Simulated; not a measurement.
# Charge state +1 of V_O in MgO (Fm-3m), part 2 of 2

One charge state (+1) of a vacancy in MgO (Fm-3m), run in a cell of 54 host atoms with 1 O taken out.

Plane-wave PAW DFT, r2SCAN; relaxation and single points of a defect supercell at fixed charge in a uniform background.

So far: The starting structure; Relaxation, r2SCAN.

### Step 3. Levels and charges at this geometry

Level of this step: plane-wave PAW DFT, r2SCAN; single point of a charged defect supercell on the structure relaxed with r2SCAN; PAW set soft_1.

Defect states can disperse in a cell of this size, so the energy is taken again at a 2×2×2 shifted mesh, on the relaxed structure. This run also reports how far each state near the gap is spread, and the spin density at the nuclei.

The sampling is now a 2×2×2 shifted mesh.

Input file qp1_M1.point/input.yaml:

```yaml
crystal:
  checkpoint: "../qp1_M1.relax.run"
  host: checkpoint
total_charge: 1
basis:
  ecutwfc: 500
  xc_grid: 2
hamiltonian:
  xc: r2scan
  pseudopotentials: { kind: paw, paw: { folder: soft_1 } }
kpoints:
  mp_grid: { grid: [2, 2, 2], shift: [0.5, 0.5, 0.5] }
magnetization:
  spin_polarized: true
  initial_magnetization: 1
  spin_locking: { lock_magnetization: hard }
scf:
  occupations: { method: fermi_dirac, width: 0.01 }
  max_iter: 100
output:
  forces: true
  eigenvalues: true
  charged_corrections:
    epsilon: 3.24
    static_epsilon: 10.37
    defect_position: [0.5, 0.5, 0.5]
  eigenstates: { localisation: true }
  populations: true
  efg: {}
checkpoint:
  read: "../qp1_M1.relax.run"
  write: "../qp1_M1.point.run"
  compress: false
  write_wavefunctions: false
  write_every: 100000
```

Started as:

```console
$ dft run input.yaml --threads 4 --pin off --max-ram 7536MiB --backend cpu --events-out ev --progress --plain --runs-dir out
```

Numbers of over 12 decimals in the logs are rounded to 6 here.

What it wrote:

```text
[...]
crystal.checkpoint: the structure is that of <dir>, a `relax` run, at its step 4: its result, under r2scan at a charge of 1 e; 53 atoms read, 0 with a starting moment; crystal.structure_sha256 for this input is
[...]
Crystal: 53 atoms, lattice volume = 502.776 Å³
Basis set: ecut = 500 eV, 12675 PW (Γ), exchange–correlation on 144×144×144 points (8 copies of the dense FFT grid, shifted against one another)
Bands: 266, of which v1, the nominal top of the filled ones, is band 213 counted from 1 (212 counted from 0)
Symmetry: 1 space group operations
[...]
k-points: 4 of 8 (time reversal used)
[...]
Stability of the state it starts from, as read at its close in the collinear treatment: not read, because the mixer in use, unlike msr1, does not test its closes by its own steps (another_mixer); its run was given moments
Starting moments: Σ|m| = 1 μB on 53 of 53 sites; this step starts from the density that it was given
[...]
SCF iter   9: F=-66892.170257 eV  HF=-66892.170257 eV  |F-HF|=2.98e-9  |Δ(HF+E_count)|=   6.49e-9  Δρ=1.34e-6 (↑1.34e-6 ↓1.34e-6)  dr2=2.29e-8  dr2_τ=5.12e-10  dr2_m=1.00e-10  M=1.000 μB ∫|m|=1.078 μB  ethr=1.49e-11  ⟨swp⟩=3.5  Hψ=5668  notcnv=0
SCF 1 converged in 9 iterations: F = -66892.170257 eV  dr2 = 2.29e-8
[...]
this state was not tested for a lower state beside it, because the mixer in use, unlike msr1, does not test its closes by its own steps (another_mixer; see scf.mixing.algorithm and scf.lower_state_search)
SCF converged after 9 iterations
Magnetization: 1.0000 μB (213.0000 up, 212.0000 down)
Absolute magnetization: 1.0709 μB (∫|ρ↑−ρ↓|, with the PAW one-centre terms)
[...]
Per-site moments (μB) at R_I (Å): [(-3.269183296711536e-8, 0.862120), (0.000817402, 0.866786), (0.000404468, 0.866413), [... 50 left out ...]
Free energy (F): -66892.170257 eV
[...]
Internal energy: -66892.170257 eV  (E = F + TS)
E sigma→0 (E₀):  -66892.170257 eV
Fermi energy:    10.442963 (↑ 11.779875, ↓ 9.347164) eV
[...]
--- Forces (eV/Å), atoms counted from 1 ---
  atom   1  Mg    -0.00488726     0.00753483    -0.00091515
  atom   2  O      0.00214575    -0.00273700     0.00070118
  [... 13 atoms left out ...]
  atom  16  O      0.01210236    -0.01351092    -0.00076937
  [... 11 atoms left out ...]
  atom  28  Mg     0.00301189    -0.00637755     0.02925103
  atom  29  O      0.01096125     0.01363640    -0.00557564
  [... 2 atoms left out ...]
  atom  32  Mg     0.00631904     0.03729640     0.00750505
  atom  33  O      0.01402157    -0.00649463     0.01252193
  atom  34  Mg    -0.03773579    -0.00579775     0.00485577
  [... 9 atoms left out ...]
  atom  44  Mg     0.03018227    -0.00027448     0.00575292
  atom  45  O     -0.00979995     0.01508400     0.00725000
  atom  46  Mg     0.00006555    -0.02764263     0.00204530
  [... 3 atoms left out ...]
  atom  50  Mg    -0.00347083    -0.00387812    -0.03564465
  [... 3 atoms left out ...]
  max |Σ_I F_I| component: 1.20e-2 eV/Å
--- PAW observables at the nuclei: V_zz in 10²¹ V/m², potentials from the cell's mean, atoms counted from 1 ---
  [... 30 lines on atoms farther from the defect left out ...]
  atom  16  O  V_zz =    +1.042098   η = 0.6100   by run symmetry: allowed
            electrostatic potential = -624.036144 V   contact ρ = 2153.587282 e/Å³   contact ρ_s (e/Å³): all electrons +0.158214, valence +0.188806
  [... 22 lines on atoms farther from the defect left out ...]
  atom  28  Mg V_zz =    +1.112831   η = 0.0025   by run symmetry: allowed
[...]
atom  29  O  V_zz =    +1.055527   η = 0.5831   by run symmetry: allowed
[...]
atom  32  Mg V_zz =    +1.123027   η = 0.0114   by run symmetry: allowed
[...]
atom  33  O  V_zz =    +1.051698   η = 0.5906   by run symmetry: allowed
[...]
atom  34  Mg V_zz =    +1.117558   η = 0.0116   by run symmetry: allowed
[...]
atom  44  Mg V_zz =    +1.116675   η = 0.0065   by run symmetry: allowed
[...]
atom  45  O  V_zz =    +1.055360   η = 0.5813   by run symmetry: allowed
[...]
atom  46  Mg V_zz =    +1.117189   η = 0.0081   by run symmetry: allowed
[...]
atom  50  Mg V_zz =    +1.123211   η = 0.0116   by run symmetry: allowed
[...]
--- Charged-cell corrections in eV (Makov–Payne, q = +1.000 e, ε = 3.240 of the electrons, 10.370 with the ions) ---
[...]
E_corr1          = +0.807157  (monopole, q²α_M/2εL)
  F Makov-Payne    = n/a  (the rows are of the electrons' constant alone; dft place-levels tells what screens the charge)
[...]
--- Band table (eV; the first three rows and the last of 8) ---
[...]
[... further k-points left out ...]
--- Löwdin populations: 53 sites ---
  site symbol       q [e]    m [muB]
     0     Mg      8.4278     0.0001
     1      O      7.4192     0.0008
  [... 13 atoms left out ...]
    15      O      7.4154     0.0200
  [... 11 atoms left out ...]
    27     Mg      8.5067     0.0728
    28      O      7.4154     0.0199
  [... 2 atoms left out ...]
    31     Mg      8.5063     0.0724
    32      O      7.4154     0.0198
    33     Mg      8.5064     0.0724
  [... 9 atoms left out ...]
    43     Mg      8.5067     0.0728
    44      O      7.4154     0.0199
    45     Mg      8.5068     0.0728
  [... 3 atoms left out ...]
    49     Mg      8.5064     0.0725
  [... 3 atoms left out ...]
  spilling = 0.009227 (of n_electrons = 425.000000)
```

It took 2 min on 4 threads of Arm Neoverse V2, shared host; peak memory 3.8 GiB.

Under r2SCAN at a 2×2×2 shifted mesh the largest force component on this structure is 0.04 eV/Å.

States next to the filling edge at the first k-point, on the run's own zero (eigenstates.tsv). The participation number counts the atoms that a state is spread over, of 53; bands count from 0.

```tsv
spin	band	energy (eV)	occupation	participation	largest share on	share
down	206	7.019	1.00	22.1	O8	0.09
down	207	7.061	1.00	26.5	O2	0.07
down	208	7.176	1.00	27.6	O2	0.06
down	209	7.176	1.00	27.6	O53	0.06
down	210	7.451	1.00	27.3	O20	0.05
down	211	7.451	1.00	27.3	O8	0.05
down	212	11.236	0.00	13.2	Mg28	0.11
down	213	14.087	0.00	51.2	Mg28	0.03
down	214	15.237	0.00	33.3	Mg44	0.05
down	215	15.564	0.00	17.9	Mg28	0.10
down	216	15.564	0.00	17.9	Mg32	0.12
up	207	7.038	1.00	24.3	O2	0.08
up	208	7.161	1.00	27.8	O2	0.06
up	209	7.161	1.00	27.8	O53	0.06
up	210	7.438	1.00	26.9	O20	0.06
up	211	7.439	1.00	26.9	O8	0.05
up	212	9.400	1.00	12.8	Mg28	0.11
up	213	13.910	0.00	50.4	Mg44	0.03
up	214	14.860	0.00	24.4	Mg44	0.07
up	215	15.017	0.00	13.3	Mg28	0.13
up	216	15.018	0.00	13.3	Mg32	0.14
up	217	16.024	0.00	50.8	O2	0.03
```

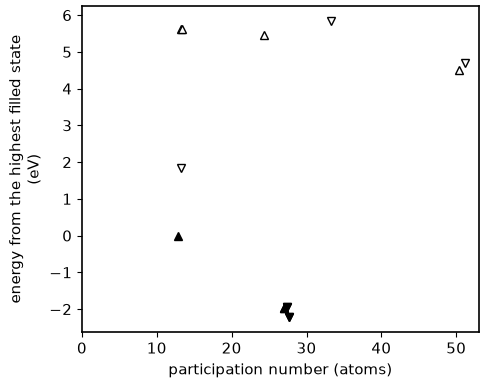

States next to the filling edge at the first k-point: energy against spread. Filled marks are occupied, open marks empty; triangles up and down are the spins.

Under r2SCAN at the first k-point of a 2×2×2 shifted mesh, the highest filled state is spin up, spread over 13 of 53 atoms, and the lowest empty one, 1.84 eV above it, is spin down, spread over 13 of 53 atoms.

Löwdin populations of the atoms near the centre, and their excess over far atoms of the same element, which can also hold differences between inequivalent host sites (the log counts sites from 0):

```tsv
atom	distance from the centre (Å)	electrons	excess
Mg46	2.20	8.507	0.072
Mg34	2.20	8.506	0.072
Mg50	2.20	8.506	0.072
Mg28	2.21	8.507	0.072
Mg44	2.21	8.507	0.072
Mg32	2.21	8.506	0.072
O29	2.95	7.415	-0.008
O33	2.95	7.415	-0.008
```

The atoms' spheres hold 0.29 of the 1 μB, none over 0.02 μB.

Isotropic hyperfine couplings from the contact spin densities (Fermi contact term with core polarisation, no dipolar part), the largest:

```tsv
atom	isotope	distance from the centre (Å)	contact spin density (e/Å³)	A (MHz)
O22	17O	2.95	0.160	-14.4
O29	17O	2.95	0.160	-14.4
O10	17O	2.95	0.160	-14.4
O45	17O	2.95	0.160	-14.4
O26	17O	2.95	0.160	-14.3
O33	17O	2.95	0.160	-14.3
O24	17O	2.95	0.159	-14.3
O39	17O	2.95	0.159	-14.3
O43	17O	2.95	0.158	-14.2
O16	17O	2.95	0.158	-14.2
```

From the caveats of place-levels on the r2SCAN run of this state at a 2×2×2 shifted mesh, each cut to its opening words:

- charge +1 (1 μB): its alignment with the host at atomic sites is doubtful: the cell is too small to show whether the defect's potential has decayed: take a larger one
- charge +1 (1 μB): flagged: stability check not made

### Step 4. Results

| Item | Value |
| --- | --- |
| charge | +1 |
| total moment | 1.00 μB, locked in the input |
| energy gained in the first finished relaxation of this state as set up | 1.32 eV, from the randomly displaced start |
| largest displacement from the ideal sites | 0.10 Å |
| atoms nearest to the centre | Mg 2.20, Mg 2.20, Mg 2.20, Mg 2.21, Mg 2.21, Mg 2.21 Å |
| correction by place-levels, image charge and alignment (r2SCAN) | 0.10 eV |
| highest filled state at the first k-point | spin up, spread over 13 of 53 atoms |
| lowest empty state at the first k-point | 1.84 eV above it, spin down, spread over 13 of 53 atoms |
| largest contact hyperfine coupling | -14.4 MHz (17O, O22) |

In words: At charge +1 the cell relaxes by 1.32 eV from its start (a figure that depends in part on that start) in its first finished relaxation; after the last one (r2SCAN) atoms stand up to 0.10 Å from the ideal sites; at the first k-point the highest filled state is spread over 13 of 53 atoms and the lowest empty one lies 1.84 eV above it. place-levels (r2SCAN) holds charge +1 at 1 μB, and puts (+2/+1) at 1.63 eV and (+1/0) at 3.05 eV above the valence top, with a gap of 5.68 eV. The energy fell by 1.315 eV from the randomly displaced start; against the sites as typed, Mg34 ends farthest off, by 0.10 Å, once the mean shift is taken out. Against a neutral run at the same places, place-levels reads the difference in charge as narrow (0.63 Å where it is widest against the cell, wide from 1.26 Å); the carrier so read can be that of either run. Keep in mind: the images are only 8.9 Å apart; r2SCAN makes the gap too small and tends to spread out bound carriers.

[Logs are printed without paths, hosts, clocks, repeated set-up lines and the standing remarks that a program may print on its own settings, such as how far it seeks lower states.]

[Hosts, paths, dates, database ids (printed as entryN), source tags and the programs' standing remarks are cut or masked in the printed files.]

[A defect's name tells the site on which it was built; relaxed atoms can leave that site.]

[For some hosts the program warned that the k-mesh of the response run may be too coarse for force constants and the static dielectric constant; such warnings are not shown here.]
